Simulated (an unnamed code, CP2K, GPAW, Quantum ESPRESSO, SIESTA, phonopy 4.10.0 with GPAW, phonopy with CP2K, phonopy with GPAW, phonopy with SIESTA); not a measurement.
# Sb (Antimony): zone-centre modes from displaced atoms

Is this structure of Sb (Antimony) stable at the zone centre, and do the programs agree?

Method: DFT LDA, scalar-relativistic, plane waves, GPAW PAW setups (first level), in GPAW 26.7.0.

### Step 1. Starting point

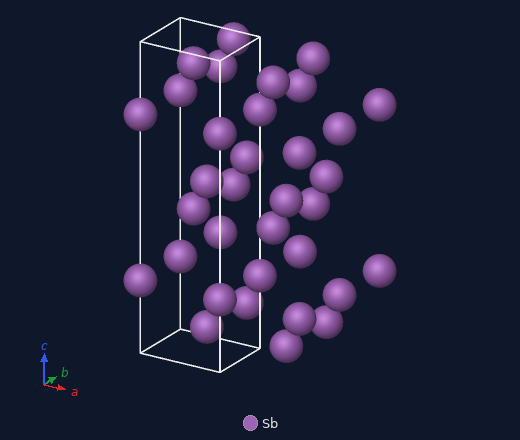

The cell as given, slightly off an axis (antimony purple). 2×2×1 cells are drawn. This picture shows the conventional cell, with its axes. Some periodic images of atoms are drawn too.

### Step 2. A first look

A cheap run with smearing and empty bands tells whether the crystal has a gap, which sets the smearing width and the k meshes later on.

This step: DFT LDA, scalar-relativistic, plane waves, PAW; PAW set soft_1 (unnamed code).

File input.yaml:

```yaml
crystal:
  lattice:
    - [2.1542, 1.24372795, 3.758]
    - [-2.1542, 1.24372795, 3.758]
    - [0.0, -2.4874559, 3.758]
  atoms:
    - { symbol: Sb, position: [0.23349, 0.23349, 0.23349] }
    - { symbol: Sb, position: [0.76651, 0.76651, 0.76651] }
kpoints:
  mp_grid: { grid: [6, 6, 6] }
hamiltonian:
  xc: lda
  pseudopotentials: { kind: paw, paw: { folder: soft_1 }, xc_functional: pbe }
scf:
  occupations: { method: gaussian, width: 0.1 }
output:
  forces: true
  stress: true
  eigenvalues: true
```

Launch:

```console
$ dft run input.yaml --threads 4 --pin off --max-ram 9216MiB --backend cpu --events-out ev --progress --plain --runs-dir out
```

Numbers of over 12 decimals in the logs are rounded to 6 here.

Log:

```text
Engine: dft, aarch64-unknown-linux-gnu
Pseudopotentials: kind: paw
Pseudopotential: Sb, paw, valence charge 15, recommended cutoff 420 eV (normal), soft_1/Sb.paw
Functional definition: SPW92
  exchange = slater_x
  correlation = pw_c
Crystal: 2 atoms, lattice volume = 60.411 Å³
Basis set: ecut = 420 eV, 1195 PW (Γ)
Bands: 19, of which v1, the nominal top of the filled ones, is band 15 counted from 1 (14 counted from 0)
Symmetry: 12 space group operations
Space group: R-3m (ITA 166), of the structure as read, at distance tolerance 3.9e-5 Å
k-points: 32 of 216
Non-local potential: Sb, projectors of the file, l = 0: 2, l = 1: 2, l = 2: 2, l = 3: 1
PAW form: soft (Blöchl's): semilocal exchange-correlation on the pseudo side does not see the compensation charge
PAW frozen core: Sb, regenerated for the run's functional, and the local potential with it (the file was generated under x = pbe(κ = 0.804, μ = 0.219515), c = pbe(β = 0.066725))
[...]
E_ewald      = -2934.870052
  E_core_change = 1.117622  (= ΣΔE_core)
  E_smearing   = -0.001760  (= −TS)
  E_closure    = -0.000000  (closes the sum)
  Σ components = -12671.777422   (vs F -12671.777422, Δ=0.00e0)
--- Forces (eV/Å), atoms counted from 1 ---
  atom   1  Sb    -0.00000000     0.00000000    -0.08004458
  atom   2  Sb    -0.00000000     0.00000000     0.08004458
  max |Σ_I F_I| component: 2.78e-17 eV/Å
--- Stress (GPa, compression-positive) ---
       -1.044777       0.000000       0.000000
        0.000000      -1.044777       0.000000
       -0.000000       0.000000      -1.241386
  P = ⅓ Tr σ = -1.1103 GPa (-11.103 kbar)
--- Band table (eV; the first three rows and the last of 32) ---
  k-point 0: bands = [... 11 lower, 4.9928, 7.9209, 8.1961, 8.1961, 12.0668, 12.6551, 12.6551, 15.1829]
  k-point 1: bands = [... 11 lower, 3.8715, 7.9676, 8.1354, 8.5833, 11.7543, 11.9395, 11.9960, 14.5854]
  k-point 2: bands = [... 11 lower, 1.8696, 8.0427, 8.0709, 9.1111, 10.6419, 10.7264, 10.9284, 15.6667]
  k-point 31: bands = [... 11 lower, 0.9223, 8.6926, 8.6926, 9.4547, 10.1095, 10.1095, 11.0366, 16.9731]
[key lines of the parts left out:]
SCF converged after 6 iterations
Free energy (F): -12671.777422 eV
Fermi energy:    9.983785 eV
```

The job ended after 0.65 s (4 threads of Arm Neoverse V1, shared host; peak memory 0.31 GiB; 2 s of CPU time).

Numbers from this step:

```yaml
pressure: -1.110 GPa
volume_per_atom: 30.21 Å³
gap_on_the_k_mesh: 0 eV
```

No gap opens on this mesh, so smearing is kept; the start stands at -1.1 GPa.

### Step 3. The level's own cell, Quantum ESPRESSO LDA

A level has its own equilibrium cell, which is sought here; levels that aren't relaxed below take the first one's cell. Plane waves with GBRV ultrasoft potentials: the basis doesn't move with the atoms and converges with the cutoff.

This step: DFT LDA, plane waves, GBRV ultrasoft pseudopotentials (Quantum ESPRESSO 7.5).

File relax.py:

```python
import os
import numpy as np
from ase.io import read, write
from ase.calculators.espresso import Espresso, EspressoProfile
from ase.constraints import FixSymmetry
from ase.optimize import BFGS
from ase.filters import FrechetCellFilter

def calculator(label):
    return Espresso(profile=EspressoProfile(command='mpirun -n 4 pw.x -nk 4', pseudo_dir=os.path.abspath('pseudo')), directory=label,
                    pseudopotentials={'Sb': 'Sb.upf'}, kpts=(12, 12, 12),
                    input_data=dict(ecutwfc=54.0, ecutrho=324.0, occupations='smearing', smearing='fd', degauss=0.00735, conv_thr=1e-10,
                                    mixing_beta=0.7, electron_maxstep=200, tprnfor=True, tstress=True))

atoms = read('POSCAR')
atoms.set_constraint(FixSymmetry(atoms, symprec=1e-3))
atoms.calc = calculator('relax')
opt = BFGS(FrechetCellFilter(atoms), trajectory='relax.traj')
if not opt.run(fmax=0.002, steps=80):
    raise RuntimeError('relaxation not converged')
print('cell', atoms.cell.cellpar().round(4), 'volume per atom', round(atoms.get_volume() / len(atoms), 4))
```

File POSCAR:

```
Sb
 1.0000000000000000
     2.1541999999999999    1.2437279500000000    3.7580000000000000
    -2.1541999999999999    1.2437279500000000    3.7580000000000000
     0.0000000000000000   -2.4874559000000001    3.7580000000000000
 Sb 
   2
Direct
  0.2334899999999999  0.2334900000000001  0.2334900000000000
  0.7665100000000000  0.7665100000000000  0.7665099999999999
```

Launch:

```console
$ python relax.py
```

Log:

```text

```

Hardware: 4 MPI ranks.

The run was cut off at its time limit.

The time allotted to this level ran out, so this level gives no phonons.

### Step 4. Atoms to rest in the given cell, GPAW LDA

The cell is kept, and the atoms are brought to rest at this level, so that the force constants belong to its own geometry. Plane waves don't move with the atoms and converge with the cutoff; the PAW setups add fixed atomic parts.

This step: DFT LDA, scalar-relativistic, plane waves, GPAW PAW setups (GPAW 26.7.0).

File relax.py:

```python
import os
import numpy as np
from ase.io import read, write
from gpaw import GPAW, PW, FermiDirac
from ase.constraints import FixSymmetry
from ase.optimize import BFGS

def calculator(label):
    return GPAW(mode=PW(600), xc='LDA', kpts={'size': (12, 12, 12), 'gamma': True}, occupations=FermiDirac(0.1),
                convergence={'forces': 1e-4, 'density': 1e-7}, maxiter=200, txt=label + '.txt')

atoms = read('POSCAR')
atoms.set_constraint(FixSymmetry(atoms, symprec=1e-3))
atoms.calc = calculator('relax')
opt = BFGS(atoms, trajectory='relax.traj')
if not opt.run(fmax=0.002, steps=80):
    raise RuntimeError('relaxation not converged')
print('cell', atoms.cell.cellpar().round(4), 'volume per atom', round(atoms.get_volume() / len(atoms), 4))
```

POSCAR is that of step 3.

Launch:

```console
$ mpirun -n 4 gpaw python relax.py
```

Log:

```text
[clock times left out]
Step          Energy          fmax
BFGS:    0      -10.221359        0.041917
BFGS:    1      -10.221405        0.036409
BFGS:    2      -10.221550        0.000322
cell [ 4.5067  4.5067  4.5067 57.1102 57.1102 57.1102] volume per atom 30.2057
cell [ 4.5067  4.5067  4.5067 57.1102 57.1102 57.1102] volume per atom 30.2057
cell [ 4.5067  4.5067  4.5067 57.1102 57.1102 57.1102] volume per atom 30.2057
cell [ 4.5067  4.5067  4.5067 57.1102 57.1102 57.1102] volume per atom 30.2057
```

Hardware: 4 MPI ranks.

No atom moved by 0.005 Å in the relaxation.

The free energy falls by 0.1 meV an atom, and the optimiser's largest gradient ends at 3.2e-4 eV/Å.

### Step 5. Forces on displaced atoms, GPAW LDA

At the zone centre all cells move alike, so single atoms of the unit cell are moved, by 0.02 Å along the few directions that symmetry leaves unlike.

File forces.py:

```python
import os
import numpy as np
from ase.io import read, write
from gpaw import GPAW, PW, FermiDirac
from glob import glob
from ase.parallel import parprint, world

def calculator(label):
    return GPAW(mode=PW(600), xc='LDA', kpts={'size': (12, 12, 12), 'gamma': True}, occupations=FermiDirac(0.1),
                convergence={'forces': 1e-4, 'density': 1e-7}, maxiter=200, txt=label + '.txt')

forces = []
for name in sorted(glob('POSCAR-*')):
    atoms = read(name, format='vasp')
    atoms.calc = calculator(name.replace('POSCAR', 'disp'))
    forces.append(atoms.get_forces())
    parprint(name, 'energy', round(atoms.get_potential_energy(), 6), 'eV  largest force', round(float(abs(forces[-1]).max()), 5), 'eV/A', flush=True)
if world.rank == 0:
    np.save('forces.npy', np.array(forces))
```

File POSCAR:

```
Sb
 1.0000000000000000
     2.1541999856629865    1.2437279249441464    3.7580000055159144
    -2.1541999856629870    1.2437279249441469    3.7580000055159144
     0.0000000000000000   -2.4874558998882943    3.7579999889681774
 Sb 
   2
Direct
  0.2338942000000000  0.2338942000000000  0.2338942000000000
  0.7661058000000003  0.7661057999999999  0.7661058000000001
```

File displace.py:

```python
import phonopy
from phonopy.interface.calculator import read_crystal_structure, write_supercells_with_displacements

cell, info = read_crystal_structure('POSCAR', interface_mode='vasp')
ph = phonopy.Phonopy(cell, supercell_matrix=[1, 1, 1], primitive_matrix='P')
ph.generate_displacements(distance=0.02)
write_supercells_with_displacements('vasp', ph.supercell, ph.supercells_with_displacements)
ph.save('phonopy_disp.yaml')
print(len(ph.supercells_with_displacements), 'displaced supercells of', len(ph.supercell), 'atoms')
```

Launch:

```console
$ python displace.py
$ mpirun -n 4 gpaw python forces.py
```

Log:

```text
POSCAR-001 energy -10.215362 eV  largest force 0.07125 eV/A
POSCAR-002 energy -10.216009 eV  largest force 0.07834 eV/A
```

Worked out from the results:

- net force left over, by displaced cell: 0, 1.00e-5 eV/Å

The largest force components lie between 0.071 and 0.078 eV/Å.

### Step 6. From forces to phonons, GPAW LDA

Forces over shifts give the constants, symmetry fills in the rest, and the drift of the forces is removed so that the acoustic modes vanish at Γ.

File phonons.py:

```python
import numpy as np
import phonopy

ph = phonopy.load('phonopy_disp.yaml', produce_fc=False, is_nac=False)
f = np.load('forces.npy')
ph.forces = f - f.mean(axis=1, keepdims=True)
ph.produce_force_constants()
ph.symmetrize_force_constants()
ph.run_qpoints([[0, 0, 0]])
print('THz', np.round(ph.qpoints.frequencies[0], 3))
ph.set_irreps([0, 0, 0], degeneracy_tolerance=0.05)
ph.show_irreps()
```

Launch:

```console
$ python phonons.py
```

Log:

```text
THz [-0.     0.     0.     2.947  2.947  4.243]

-------------------------------
  Irreducible representations
-------------------------------
q-point: [0. 0. 0.]
Point group: -3m
Point group at q-point: -3m

Original rotation matrices:

     1         2         3         4         5         6
 --------  --------  --------  --------  --------  --------
  1  0  0  -1  0  0   0  0  1   0  0 -1   0  1  0   0 -1  0
  0  1  0   0 -1  0   1  0  0  -1  0  0   0  0  1   0  0 -1
  0  0  1   0  0 -1   0  1  0   0 -1  0   1  0  0  -1  0  0

     7         8         9        10        11        12
 --------  --------  --------  --------  --------  --------
  0  0 -1   0  0  1   0 -1  0   0  1  0  -1  0  0   1  0  0
  0 -1  0   0  1  0  -1  0  0   1  0  0   0  0 -1   0  0  1
 -1  0  0   1  0  0   0  0 -1   0  0  1   0 -1  0   0  1  0

Transformation matrix:

 0.667 -0.333 -0.333
 0.333  0.333 -0.667
 0.333  0.333  0.333

Rotation matrices after transformation matrix:

     E         i        C3        S6        C3        S6
 --------  --------  --------  --------  --------  --------
  1  0  0  -1  0  0   0 -1  0   0  1  0  -1  1  0   1 -1  0
  0  1  0   0 -1  0   1 -1  0  -1  1  0  -1  0  0   1  0  0
  0  0  1   0  0 -1   0  0  1   0  0 -1   0  0  1   0  0 -1

    C2'       sgd       C2'       sgd       C2'       sgd
 --------  --------  --------  --------  --------  --------
  0  1  0   0 -1  0   1 -1  0  -1  1  0  -1  0  0   1  0  0
  1  0  0  -1  0  0   0 -1  0   0  1  0  -1  1  0   1 -1  0
  0  0 -1   0  0  1   0  0 -1   0  0  1   0  0 -1   0  0  1

Character table:

  1 (  -0.000): Not found. Try adjusting tolerance value in IRREPS.
    ( 3,   0.0) ( 3, 180.0) ( 0,   0.0) ( 0,   0.0) ( 0,   0.0) ( 0,   0.0)
    ( 1, 180.0) ( 1,   0.0) ( 1, 180.0) ( 1,   0.0) ( 1, 180.0) ( 1,   0.0)

  4 (   2.947): Eg
    ( 2,   0.0) ( 2,   0.0) ( 1, 180.0) ( 1, 180.0) ( 1, 180.0) ( 1, 180.0)
    ( 0,   0.0) ( 0,   0.0) ( 0,   0.0) ( 0,   0.0) ( 0,   0.0) ( 0,   0.0)

  6 (   4.243): A1g
    ( 1,   0.0) ( 1,   0.0) ( 1,   0.0) ( 1,   0.0) ( 1,   0.0) ( 1,   0.0)
    ( 1,   0.0) ( 1,   0.0) ( 1,   0.0) ( 1,   0.0) ( 1,   0.0) ( 1,   0.0)
```

Numbers from this step:

| Property | Result |
| --- | --- |
| highest optical zone-centre mode (no LO-TO term) | 141.5 cm⁻¹ |
| lowest optical zone-centre mode | 98.3 cm⁻¹ |

No LO-TO term; unit eigenvectors of the mass-weighted matrix. Modes at Γ:

```tsv
mode	frequency (cm⁻¹)
1	0.0
2	0.0
3	0.0
4	98.3
5	98.3
6	141.5
```

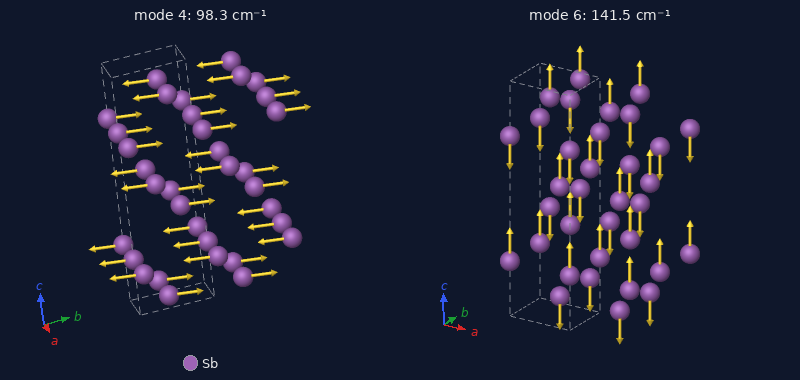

Displacement patterns of modes 4 and 6 at Γ; arrows are exaggerated. 2×2×1 conventional cells are drawn. Some periodic images of atoms are drawn too.

The lowest optical mode at Γ lies at 98 cm⁻¹.

### Step 7. Atoms to rest in the given cell, SIESTA LDA DZP

The cell is kept, and the atoms are brought to rest at this level, so that the force constants belong to its own geometry. Strictly confined atomic orbitals (DZP) keep the basis small; forces then carry an error of the basis and a ripple from the real-space grid.

This step: DFT LDA, numerical atomic orbitals (DZP), PseudoDojo norm-conserving pseudopotentials converted to PSML (SIESTA 5.4.2).

File relax.py:

```python
import os
import numpy as np
from ase.io import read, write
from ase.units import Rydberg
from ase.calculators.siesta import Siesta
from ase.calculators.siesta.parameters import Species
from ase.constraints import FixSymmetry
from ase.optimize import BFGS

def calculator(label):
    return Siesta(label='siesta', directory=label, command='mpirun -n 4 siesta < PREFIX.fdf > PREFIX.out', xc='PW92', basis_set='DZP',
                  energy_shift=0.02 * Rydberg, mesh_cutoff=800 * Rydberg, spin='non-polarized', pseudo_path=os.path.abspath('pseudo'), symlink_pseudos=True,
                  species=[Species(symbol=e, basis_set='DZP', pseudopotential=e + '.psml') for e in ['Sb']],
                  fdf_arguments={'kgrid.MonkhorstPack': ['12 0 0 0.0', '0 12 0 0.0', '0 0 12 0.0'], 'SCF.DM.Tolerance': 1e-6, 'MaxSCFIterations': 200, 'SCF.MustConverge': True,
                                 'ElectronicTemperature': '0.1 eV', 'SCF.Mixer.Weight': 0.2, 'SCF.Mixer.History': 8, 'Diag.ParallelOverK': True,
                                 'Grid.CellSampling': ['0.5 0.5 0.0', '0.5 0.0 0.5', '0.0 0.5 0.5']})

atoms = read('POSCAR')
atoms.set_constraint(FixSymmetry(atoms, symprec=1e-3))
atoms.calc = calculator('relax')
opt = BFGS(atoms, trajectory='relax.traj')
if not opt.run(fmax=0.002, steps=80):
    raise RuntimeError('relaxation not converged')
print('cell', atoms.cell.cellpar().round(4), 'volume per atom', round(atoms.get_volume() / len(atoms), 4))
```

POSCAR is that of step 5.

Launch:

```console
$ python relax.py
```

Log:

```text
[clock times left out]
Step          Energy          fmax
BFGS:    0    -4934.517634        0.460138
BFGS:    1    -4934.523210        0.388698
BFGS:    2    -4934.538423        0.055870
BFGS:    3    -4934.538829        0.012050
BFGS:    4    -4934.538850        0.000356
cell [ 4.5067  4.5067  4.5067 57.1102 57.1102 57.1102] volume per atom 30.2057
```

The steps of the relaxation:

```tsv
step	energy less that of the first step (eV)	largest force (eV/Å)
1	0.0000	0.4601
2	-0.0056	0.3887
3	-0.0208	0.0559
4	-0.0212	0.0120
5	-0.0212	0.0004
```

The atoms that moved most (Å):

```tsv
atom	dx	dy	dz	length
Sb1	0.000	0.000	0.050	0.050
Sb2	0.000	0.000	-0.050	0.050
```

The relaxed structure:

```xyz
2
Lattice="2.1542 1.2437 3.7580 -2.1542 1.2437 3.7580 0.0000 -2.4875 3.7580" Properties=species:S:1:pos:R:3 pbc="T T T"
Sb    0.0000    0.0000    2.6869
Sb    0.0000    0.0000    8.5871
```

The free energy falls by 10.6 meV an atom, and the optimiser's largest gradient ends at 3.6e-4 eV/Å.

### Step 8. Forces on displaced atoms, SIESTA LDA DZP

File forces.py:

```python
import os
import numpy as np
from ase.io import read, write
from ase.units import Rydberg
from ase.calculators.siesta import Siesta
from ase.calculators.siesta.parameters import Species
from glob import glob

def calculator(label):
    return Siesta(label='siesta', directory=label, command='mpirun -n 4 siesta < PREFIX.fdf > PREFIX.out', xc='PW92', basis_set='DZP',
                  energy_shift=0.02 * Rydberg, mesh_cutoff=800 * Rydberg, spin='non-polarized', pseudo_path=os.path.abspath('pseudo'), symlink_pseudos=True,
                  species=[Species(symbol=e, basis_set='DZP', pseudopotential=e + '.psml') for e in ['Sb']],
                  fdf_arguments={'kgrid.MonkhorstPack': ['12 0 0 0.0', '0 12 0 0.0', '0 0 12 0.0'], 'SCF.DM.Tolerance': 1e-6, 'MaxSCFIterations': 200, 'SCF.MustConverge': True,
                                 'ElectronicTemperature': '0.1 eV', 'SCF.Mixer.Weight': 0.2, 'SCF.Mixer.History': 8, 'Diag.ParallelOverK': True,
                                 'Grid.CellSampling': ['0.5 0.5 0.0', '0.5 0.0 0.5', '0.0 0.5 0.5']})

forces = []
for name in sorted(glob('POSCAR-*')):
    atoms = read(name, format='vasp')
    atoms.calc = calculator(name.replace('POSCAR', 'disp'))
    forces.append(atoms.get_forces())
    print(name, 'energy', round(atoms.get_potential_energy(), 6), 'eV  largest force', round(float(abs(forces[-1]).max()), 5), 'eV/A', flush=True)
np.save('forces.npy', np.array(forces))
```

Changes to POSCAR since step 7:

```diff
@@ -8,3 +8,3 @@
 Direct
-  0.2338942000000000  0.2338942000000000  0.2338942000000000
-  0.7661058000000003  0.7661057999999999  0.7661058000000001
+  0.2383286000000001  0.2383286000000000  0.2383286000000000
+  0.7616714000000000  0.7616714000000000  0.7616714000000001
```

displace.py is that of step 5.

Launch:

```console
$ python displace.py
$ python forces.py
```

Log:

```text
POSCAR-001 energy -4934.52037 eV  largest force 0.05612 eV/A
POSCAR-002 energy -4934.523011 eV  largest force 0.06349 eV/A
```

Numbers from this step:

| Item | Value |
| --- | --- |
| net force left over, by displaced cell | 0.00221, 0.00183 eV/Å |

The largest force components lie between 0.056 and 0.063 eV/Å.

[end of part 1 of 2]

[Host names and launcher messages were left out of these logs when they were recorded.]

[Logs are printed without paths, hosts, clocks, repeated set-up lines and the standing remarks that a program may print on its own settings, such as how far it seeks lower states.]

[Hosts, paths, dates, database ids (printed as entryN), source tags and the programs' standing remarks are cut or masked in the printed files.]
